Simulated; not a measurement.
**Geometry relaxation of InSe (part 1 of 2)**

- system: InSe (slab, 4 atoms in the cell)
- method: DFT PBE+D3(BJ), scalar-relativistic, plane waves, PAW, no spin polarisation

The structure derives from a Materials Project entry. It belongs to a series of runs on one base structure; here: biaxial strain +0.070, atoms relaxed. Figures and captions count atoms from 1; the log counts them from 0 in places.

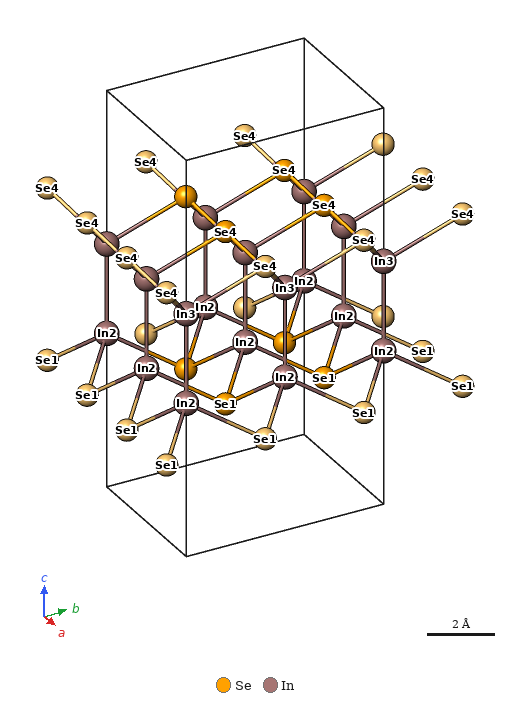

*The starting structure (ball-and-stick view of the 2 × 2 repeat of the cell, with the vacuum cut short, seen slightly off an axis; neighbours outside the cell are drawn fainter; atoms are numbered from 1 in the order of the input). An atom can appear more than once, as a periodic image.*

**Input file**
```yaml
crystal:
  lattice:
    - [4.3084963134, 0.0, 0.0]
    - [-2.1542481567, 3.7312672595, 0.0]
    - [0.0, 0.0, 36.7225699388]
  atoms:
    - { symbol: Se, position: [0.3333333333, 0.6666666667, 0.426673512] }
    - { symbol: In, position: [0.0, 0.0, 0.4619505938] }
    - { symbol: In, position: [0.0, 0.0, 0.5380494062] }
    - { symbol: Se, position: [0.3333333333, 0.6666666667, 0.573326488] }
  periodic: [true, true, false]
basis:
  ecutwfc: 420
kpoints:
  mp_grid: { grid: [12, 12, 1] }
  band_path:
    path:
      - [0, 0, 0]
      - [0.5, 0, 0]
      - [0.3333333333333, 0.3333333333333, 0]
      - [0, 0, 0]
    npoints: 8
hamiltonian:
  xc: pbe
  dispersion: d3bj
scf:
  occupations: { method: gaussian, width: 0.02 }
output:
  forces: true
  stress: true
  eigenvalues: true
  write_density: true
  write_potential: true
  elf: true
  volumetric_format: npy
relax:
  adjacent_minimum: "off"
  f_tol: 0.01
  max_steps: 40
```

Hardware: 2 threads of Arm Neoverse V1, 24 GiB of memory available, shared host.

Launch command:
```bash
dft run input.yaml --threads 2 --pin off --max-ram 5120MiB --backend cpu --events-out ev --progress --plain --runs-dir out
```

**The program's output**
```
Warning: output.stress: scf.convergence.dr2_threshold = 1e-7 eV (the SCF's general default) is looser than the 4e-10 eV advised for a printed stress (1e-10 eV for each atom of the cell: 4). What an SCF threshold leaves in a stress goes as its square root, and in the free energy as the threshold itself, and one threshold admits the most on a small cell: of the crystals measured, under no hybrid functional and no lock of the moments, on runs that ended without the residual-converged pass, on stresses that held no estimate of that error, the worst erred by over 100 MPa in a component at 1e-7 eV an atom and by under 5 at 1e-10. Every solve of this run answers to scf.convergence.dr2_threshold, and the tensor of one is reported: a single SCF on the reported geometry and on this run's grids (its basis.xc_grid and basis.ecutrho_ratio typed), with scf.convergence.dr2_threshold at 4e-10 eV or tighter, prints it and tightens no other solve. Else set scf.convergence.dr2_threshold to 4e-10 eV or tighter. The threshold is an SCF's pass mark: one that does not reach it within its budget of iterations ends unconverged, or closes short of it on a stop that the run arms, and scf.convergence.dr2_threshold's page says what that costs each kind of run
Engine: dft, aarch64-unknown-linux-gnu
Pseudopotentials: kind: paw
Pseudopotential: Se, paw, valence charge 16, recommended cutoff 420 eV (normal), Se.paw
Pseudopotential: In, paw, valence charge 13, recommended cutoff 420 eV (normal), In.paw
Functional definition: PBE
  parameter kappa = 0.804
  parameter beta = 0.06672455060314922
  exchange = pbe_x(kappa = kappa, mu = beta*pi^2/3)
  correlation = pbe_c(beta = beta)
Crystal: 4 atoms, lattice volume = 590.358 Å³
Basis set: ecut = 420 eV, 11469 PW (Γ), exchange–correlation on 60×60×500 points (8 copies of the dense FFT grid, shifted against one another)
Bands: 35, of which v1, the nominal top of the filled ones, is band 29 counted from 1 (28 counted from 0)
Symmetry: 12 space group operations
Space group: P-6m2 (ITA 187), of the structure as read, at distance tolerance 8.4e-5 Å
k-points: 19 of 144 (time reversal used)
Non-local potential: Se, projectors of the file, l = 0: 2, l = 1: 2, l = 2: 3, l = 3: 1
Non-local potential: In, projectors of the file, l = 0: 2, l = 1: 2, l = 2: 2, l = 3: 2
PAW form: soft (Blöchl's): semilocal exchange-correlation on the pseudo side does not see the compensation charge
PAW one-centre angular grid: Se, 590 points (default); XC on 64 Gauss nodes
PAW one-centre angular grid: In, 590 points (default); XC on 64 Gauss nodes
Initial density: superposition of atomic densities (neutral atoms: chi_scale 0, normalization atom), corrected by the library's trained network
Initial wavefunctions: pseudopotential atomic-orbital guess
Functional: x = pbe(κ = 0.804, μ = 0.2195149727645171), c = pbe(β = 0.06672455060314922)
SCF iter   1: F=—  HF=-22136.448402 eV  |F-HF|=—  |Δ(HF+E_count)|=         —  Δρ=1.12e-3  dr2=9.93e-3  ethr=1.77e-3  ⟨swp⟩=13.7  Hψ=3931  notcnv=0
preconditioner: auto → Resta (q_TF=auto, 1.853 Å⁻¹)  ε∞=1.5  [insulator: Δε(μ)=0.944 eV  Ē_g=13.353 eV  σ=0.020 eV  W_gap=1.00  n_scr=74 (ndim 8)  ℏωp=9.4 eV  f_vac=0.758  D(μ)=0.00/eV (n_scr^D=0)  ε∞_Penn≈1.5  vacuum switching on, ρ_ref=1.3e-2 e/Å³]
SCF iter   2: F=—  HF=-22136.447746 eV  |F-HF|=—  |Δ(HF+E_count)|=   6.55e-4  Δρ=5.09e-4  dr2=4.57e-3  ethr=1.71e-5  ⟨swp⟩=3.8  Hψ=1411  notcnv=0  defer=22
SCF iter   3: F=—  HF=-22136.447298 eV  |F-HF|=—  |Δ(HF+E_count)|=   4.48e-4  Δρ=2.83e-4  dr2=9.02e-4  ethr=7.88e-6  ⟨swp⟩=3.1  Hψ=1036  notcnv=0  defer=22
SCF iter   4: F=—  HF=-22136.447230 eV  |F-HF|=—  |Δ(HF+E_count)|=   6.79e-5  Δρ=1.39e-4  dr2=1.75e-4  ethr=1.56e-6  ⟨swp⟩=2.3  Hψ=815  notcnv=0  defer=22
SCF iter   5: F=—  HF=-22136.447277 eV  |F-HF|=—  |Δ(HF+E_count)|=   4.70e-5  Δρ=3.41e-5  dr2=1.18e-5  ethr=3.02e-7  ⟨swp⟩=2.6  Hψ=963  notcnv=0  defer=22
SCF iter   6: F=-22136.447289 eV  HF=-22136.447289 eV  |F-HF|=4.17e-7  |Δ(HF+E_count)|=   1.16e-5  Δρ=6.11e-6  dr2=2.65e-7  ethr=4.31e-9  ⟨swp⟩=23.3  Hψ=7608  notcnv=0
SCF 1 converged in 6 iterations: F = -22136.447289 eV  dr2 = 2.65e-7
  greatest PAW one-centre occupation: 1.000 electrons in one spin orbital (limit 2), on the Se atom at site 3 (counted from 0), in its partial waves of l = 2
relax step   1: F+E_penalty+E_count = -22136.44728907 eV  Δ(F+E_penalty+E_count) = +0.000e0 eV  max|allowed force component| = 8.163e-1 eV/Å  Δτ_max = 0.0000 Å  (6 SCF iters, dr2 threshold 2.50e-6 eV, accepted)
Initial density: handed on by an earlier stage of this run
Initial wavefunctions: those handed on with the density
iter 1 solved again at ethr=1.96e-4 eV; its pass at ethr=3.10e-3 eV (dr2=1.14e-1 eV) is discarded
SCF iter   1: F=—  HF=-22136.539871 eV  |F-HF|=—  |Δ(HF+E_count)|=         —  Δρ=3.02e-3  dr2=1.14e-1  ethr=1.96e-4  ⟨swp⟩=2.0  Hψ=2958  notcnv=0  defer=22
preconditioner: auto → Resta (q_TF=auto, 1.853 Å⁻¹)  ε∞=1.5  [insulator: Δε(μ)=0.341 eV  Ē_g=13.655 eV  σ=0.020 eV  W_gap=1.00  n_scr=74 (ndim 8)  ℏωp=9.4 eV  f_vac=0.766  D(μ)=0.00/eV (n_scr^D=0)  ε∞_Penn≈1.5  vacuum switching on, ρ_ref=1.4e-2 e/Å³]
SCF iter   2: F=—  HF=-22136.515775 eV  |F-HF|=—  |Δ(HF+E_count)|=   2.41e-2  Δρ=1.71e-3  dr2=2.89e-2  ethr=1.96e-4  ⟨swp⟩=4.1  Hψ=1254  notcnv=0  defer=22
SCF iter   3: F=—  HF=-22136.510362 eV  |F-HF|=—  |Δ(HF+E_count)|=   5.41e-3  Δρ=7.51e-4  dr2=6.85e-3  ethr=4.99e-5  ⟨swp⟩=4.1  Hψ=1339  notcnv=0  defer=22
SCF iter   4: F=—  HF=-22136.509330 eV  |F-HF|=—  |Δ(HF+E_count)|=   1.03e-3  Δρ=3.27e-4  dr2=1.02e-3  ethr=1.18e-5  ⟨swp⟩=2.9  Hψ=1036  notcnv=0  defer=22
SCF iter   5: F=-22136.509270 eV  HF=-22136.509269 eV  |F-HF|=5.43e-7  |Δ(HF+E_count)|=   6.05e-5  Δρ=8.70e-5  dr2=4.10e-5  ethr=7.18e-8  ⟨swp⟩=24.4  Hψ=9010  notcnv=0
SCF 2 converged in 5 iterations: F = -22136.509270 eV  dr2 = 4.10e-5
  Residual-converged pass: ⟨swp⟩=1.2  Hψ=762  notcnv=0  max |occ|·‖R‖ = 7.0e-9 eV (tolerance 1.0e-8 eV)  dr2=4.10e-5  dr2_onsite=4.78e-6  max |Δocc| = 9.6e-34
  greatest PAW one-centre occupation: 1.000 electrons in one spin orbital (limit 2), on the Se atom at site 0 (counted from 0), in its partial waves of l = 2
relax step   2: F+E_penalty+E_count = -22136.50926986 eV  Δ(F+E_penalty+E_count) = -6.198e-2 eV  max|allowed force component| = 7.690e-1 eV/Å  Δτ_max = 0.1974 Å  (5 SCF iters, dr2 threshold 4.17e-5 eV, accepted)
SCF iter   1: F=—  HF=-22136.551453 eV  |F-HF|=—  |Δ(HF+E_count)|=         —  Δρ=1.97e-3  dr2=1.63e-2  ethr=3.85e-4  ⟨swp⟩=6.9  Hψ=2271  notcnv=0  defer=8
preconditioner: auto → Resta (q_TF=auto, 1.853 Å⁻¹)  ε∞=1.5  [insulator: Δε(μ)=0.575 eV  Ē_g=13.570 eV  σ=0.020 eV  W_gap=1.00  n_scr=74 (ndim 8)  ℏωp=9.4 eV  f_vac=0.767  D(μ)=0.00/eV (n_scr^D=0)  ε∞_Penn≈1.5  vacuum switching on, ρ_ref=1.3e-2 e/Å³]
SCF iter   2: F=—  HF=-22136.546795 eV  |F-HF|=—  |Δ(HF+E_count)|=   4.66e-3  Δρ=9.70e-4  dr2=4.19e-3  ethr=2.82e-5  ⟨swp⟩=4.1  Hψ=1410  notcnv=0  defer=22
SCF iter   3: F=—  HF=-22136.546531 eV  |F-HF|=—  |Δ(HF+E_count)|=   2.64e-4  Δρ=3.55e-4  dr2=1.93e-3  ethr=7.22e-6  ⟨swp⟩=2.4  Hψ=1121  notcnv=0  defer=22
SCF iter   4: F=—  HF=-22136.546267 eV  |F-HF|=—  |Δ(HF+E_count)|=   2.64e-4  Δρ=9.05e-5  dr2=5.59e-5  ethr=3.33e-6  ⟨swp⟩=3.1  Hψ=1018  notcnv=0  defer=22
SCF iter   5: F=-22136.546280 eV  HF=-22136.546278 eV  |F-HF|=1.75e-6  |Δ(HF+E_count)|=   1.14e-5  Δρ=2.12e-5  dr2=2.14e-6  ethr=6.37e-8  ⟨swp⟩=23.9  Hψ=8092  notcnv=0
SCF 3 converged in 5 iterations: F = -22136.546280 eV  dr2 = 2.14e-6
relax step   3: F+E_penalty+E_count = -22136.54628008 eV  Δ(F+E_penalty+E_count) = -3.701e-2 eV  max|allowed force component| = 4.875e-1 eV/Å  Δτ_max = 0.0907 Å  (5 SCF iters, dr2 threshold 3.70e-5 eV, accepted)
SCF iter   1: F=—  HF=-22136.565712 eV  |F-HF|=—  |Δ(HF+E_count)|=         —  Δρ=1.18e-3  dr2=4.91e-3  ethr=1.57e-4  ⟨swp⟩=5.5  Hψ=1921  notcnv=0  defer=22
preconditioner: auto → Resta (q_TF=auto, 1.853 Å⁻¹)  ε∞=1.5  [insulator: Δε(μ)=0.583 eV  Ē_g=13.542 eV  σ=0.020 eV  W_gap=1.00  n_scr=74 (ndim 8)  ℏωp=9.4 eV  f_vac=0.763  D(μ)=0.00/eV (n_scr^D=0)  ε∞_Penn≈1.5  vacuum switching on, ρ_ref=1.3e-2 e/Å³]
SCF iter   2: F=—  HF=-22136.564846 eV  |F-HF|=—  |Δ(HF+E_count)|=   8.66e-4  Δρ=4.90e-4  dr2=1.14e-3  ethr=8.47e-6  ⟨swp⟩=2.7  Hψ=1296  notcnv=0  defer=22
SCF iter   3: F=—  HF=-22136.564888 eV  |F-HF|=—  |Δ(HF+E_count)|=   4.16e-5  Δρ=2.72e-4  dr2=5.67e-4  ethr=1.96e-6  ⟨swp⟩=3.1  Hψ=1161  notcnv=0  defer=22
SCF iter   4: F=-22136.564864 eV  HF=-22136.564873 eV  |F-HF|=8.31e-6  |Δ(HF+E_count)|=   1.49e-5  Δρ=6.36e-5  dr2=2.81e-5  ethr=1.65e-7  ⟨swp⟩=24.4  Hψ=8499  notcnv=0
SCF 4 converged in 4 iterations: F = -22136.564864 eV  dr2 = 2.81e-5
  Residual-converged pass: ⟨swp⟩=1.1  Hψ=743  notcnv=0  max |occ|·‖R‖ = 7.0e-9 eV (tolerance 1.0e-8 eV)  dr2=2.81e-5  dr2_onsite=2.46e-6  max |Δocc| = 3.2e-104
relax step   4: F+E_penalty+E_count = -22136.56486439 eV  Δ(F+E_penalty+E_count) = -1.858e-2 eV  max|allowed force component| = 1.011e-1 eV/Å  Δτ_max = 0.0546 Å  (4 SCF iters, dr2 threshold 9.55e-5 eV, accepted)
SCF iter   1: F=—  HF=-22136.566631 eV  |F-HF|=—  |Δ(HF+E_count)|=         —  Δρ=2.05e-4  dr2=6.20e-4  ethr=3.91e-6  ⟨swp⟩=3.7  Hψ=1592  notcnv=0  defer=22
preconditioner: auto → Resta (q_TF=auto, 1.853 Å⁻¹)  ε∞=1.5  [insulator: Δε(μ)=0.551 eV  Ē_g=13.554 eV  σ=0.020 eV  W_gap=1.00  n_scr=74 (ndim 8)  ℏωp=9.4 eV  f_vac=0.764  D(μ)=0.00/eV (n_scr^D=0)  ε∞_Penn≈1.5  vacuum switching on, ρ_ref=1.3e-2 e/Å³]
SCF iter   2: F=—  HF=-22136.566344 eV  |F-HF|=—  |Δ(HF+E_count)|=   2.87e-4  Δρ=1.27e-4  dr2=1.99e-4  ethr=1.07e-6  ⟨swp⟩=3.7  Hψ=1392  notcnv=0  defer=22
SCF iter   3: F=—  HF=-22136.566307 eV  |F-HF|=—  |Δ(HF+E_count)|=   3.61e-5  Δρ=5.49e-5  dr2=3.09e-5  ethr=3.43e-7  ⟨swp⟩=3.1  Hψ=1059  notcnv=0  defer=22
SCF iter   4: F=—  HF=-22136.566302 eV  |F-HF|=—  |Δ(HF+E_count)|=   5.01e-6  Δρ=2.12e-5  dr2=3.26e-6  ethr=5.32e-8  ⟨swp⟩=2.8  Hψ=950  notcnv=0  defer=22
SCF iter   5: F=-22136.566303 eV  HF=-22136.566303 eV  |F-HF|=6.03e-8  |Δ(HF+E_count)|=   4.92e-8  Δρ=4.94e-6  dr2=1.39e-7  ethr=1.10e-9  ⟨swp⟩=22.5  Hψ=7372  notcnv=0
SCF 5 converged in 5 iterations: F = -22136.566303 eV  dr2 = 1.39e-7
  Residual-converged pass: ⟨swp⟩=1.1  Hψ=742  notcnv=0  max |occ|·‖R‖ = 7.1e-9 eV (tolerance 1.0e-8 eV)  dr2=1.39e-7  dr2_onsite=1.15e-8  max |Δocc| = 7.6e-91
relax step   5: F+E_penalty+E_count = -22136.56630259 eV  Δ(F+E_penalty+E_count) = -1.438e-3 eV  max|allowed force component| = 2.125e-3 eV/Å  Δτ_max = 0.0144 Å  (5 SCF iters, dr2 threshold 6.39e-7 eV, accepted)
iter 1 solved again at ethr=2.38e-10 eV; its pass at ethr=3.10e-3 eV (dr2=1.38e-7 eV) is discarded
SCF iter   1: F=—  HF=-22136.566291 eV  |F-HF|=—  |Δ(HF+E_count)|=         —  Δρ=4.94e-6  dr2=1.39e-7  ethr=2.38e-10  ⟨swp⟩=1.0  Hψ=1786  notcnv=0
preconditioner: auto → Resta (q_TF=auto, 1.853 Å⁻¹)  ε∞=1.5  [insulator: Δε(μ)=0.547 eV  Ē_g=13.550 eV  σ=0.020 eV  W_gap=1.00  n_scr=74 (ndim 8)  ℏωp=9.4 eV  f_vac=0.764  D(μ)=0.00/eV (n_scr^D=0)  ε∞_Penn≈1.5  vacuum switching on, ρ_ref=1.3e-2 e/Å³]
SCF iter   2: F=-22136.566303 eV  HF=-22136.566303 eV  |F-HF|=2.47e-8  |Δ(HF+E_count)|=   1.12e-5  Δρ=2.69e-6  dr2=4.57e-8  ethr=1.72e-10  ⟨swp⟩=11.4  Hψ=5271  notcnv=0
SCF 6 converged in 2 iterations: F = -22136.566303 eV  dr2 = 4.57e-8
relax step   6: F+E_penalty+E_count = -22136.56630261 eV  Δ(F+E_penalty+E_count) = -2.019e-8 eV  max|allowed force component| = 2.086e-3 eV/Å  Δτ_max = 0.0000 Å  (2 SCF iters, accepted)
```

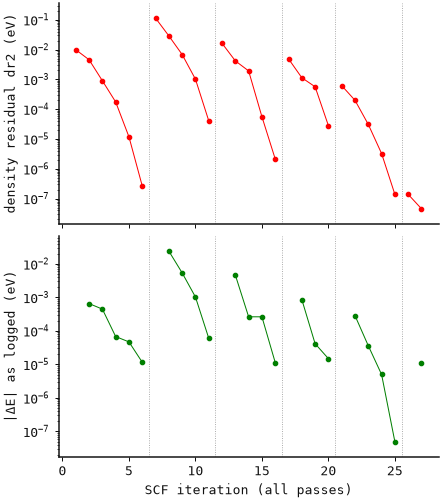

*Convergence of the self-consistent field: density residual dr2 and size of the energy change against the SCF iteration. The dotted lines part the SCF passes of the relaxation: geometry steps, rejected trials and re-solves on a re-selected basis.*

The 6 passes take 2 to 6 iterations each, 27 in all.

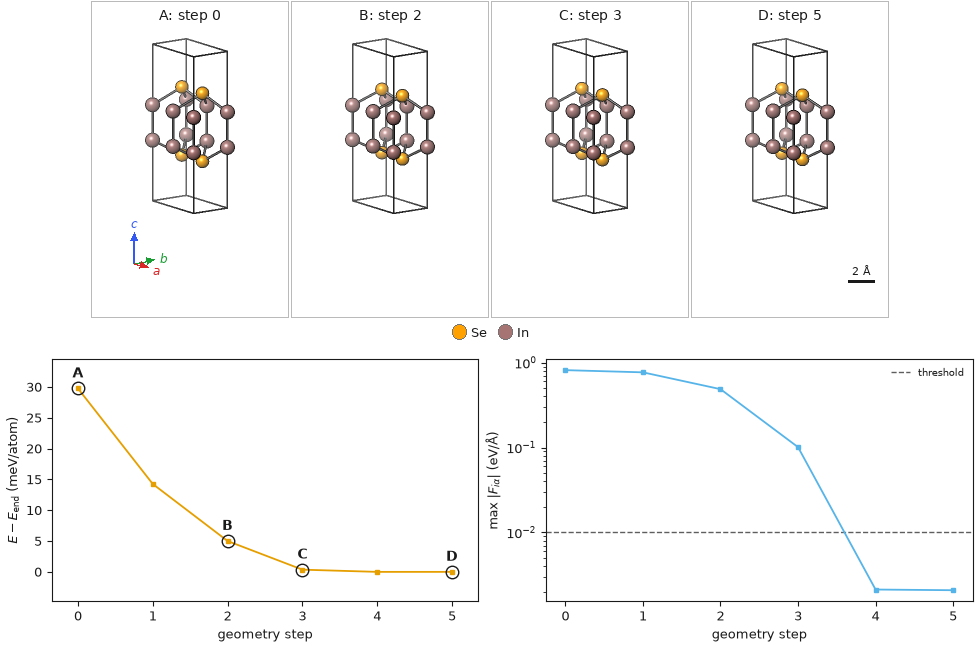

*Frames of the relaxation (ball-and-stick view of the 2 × 1 repeat of the cell, with the vacuum cut short, seen slightly off an axis) above the curves, on which the letters mark them (the first geometry is step 0 here and step 1 in the log).*

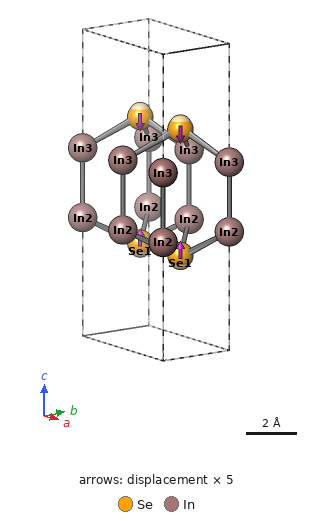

*Start (faint) and end (solid) with the displacements as pink arrows, magnified 5 times (ball-and-stick view of the 2 × 1 repeat of the cell, with the vacuum cut short, seen slightly off an axis).*

The largest moves, 0.15 Å, are those of Se1 and Se4. Largest moves by element: Se 0.15 Å, In 0.01 Å. The cell stays as it was. Among the contacts that change: In3–Se4 2.805 → 2.734 Å, In2–In3 2.795 → 2.815 Å. Among the angles that change: In2–Se1–In2 100.4° → 104.0°, Se1–In2–Se1 100.4° → 104.0°, Se1–In2–In3 117.5° → 114.5°. The energy falls by 29.8 meV per atom in 5 geometry steps. Largest force component: 0.82 eV/Å at the start, 0.0021 eV/Å at the end. (Atoms are counted from 1 in the order of the input.)

Cost: the PBE+D3(BJ) relaxation behind this (4 atoms in its input) needed 2.3 min of wall time on 2 threads of Arm Neoverse V1. The machine was shared, and the program was a development build.
